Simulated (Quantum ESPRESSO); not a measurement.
# Electron–phonon coupling in Mg

Mg (space group Fm3̄m, No. 225), a = 4.435 Å. Computed with LDA in Quantum ESPRESSO: phonons by linear response on 4 × 4 × 4 wavevectors, at the computed lattice constants.

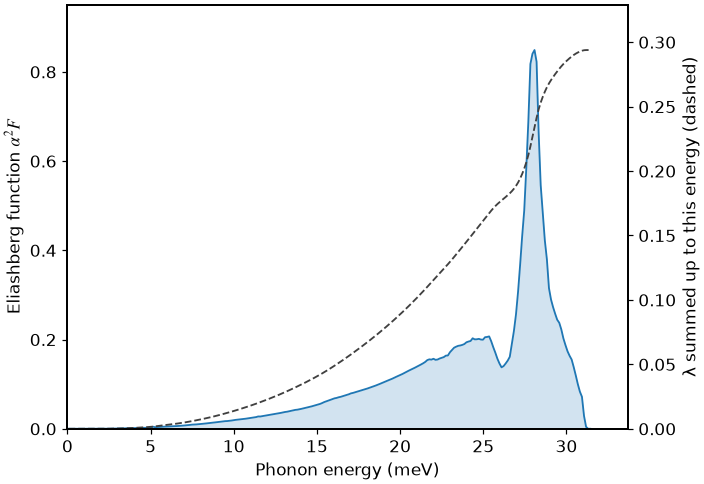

α²F counts the phonons at each energy, weighted by how strongly they scatter electrons at the Fermi level; λ is twice the integral of α²F(ω)/ω. The dashed line ends at λ = 0.29. Phonons under 24.1 meV supply half of it. The logarithmic mean of the phonon energies, weighted by the coupling, is 21.3 meV.

This is not the usual form of Mg, which has the space group P6₃/mmc.

Measured cost of this study's runs, whether or not they are used above (LDA, Mg, 1 atom, k-mesh 12×12×12, cutoff 84 Ry, q-mesh 4×4×4), on shared hosts:

| program | run | hardware | wall time |
| --- | --- | --- | --- |
| Quantum ESPRESSO's ph.x | phonons by linear response | 4 MPI ranks of Arm Neoverse V2 | 18 min |
| Quantum ESPRESSO's matdyn.x | phonon density of states, Eliashberg function | 1 thread of Arm Neoverse V2 | 7.7 s |

Each time is that of one step. Some steps read the files of earlier runs, which need not all be listed here.

[This study's Quantum ESPRESSO runs used version 7.5.]
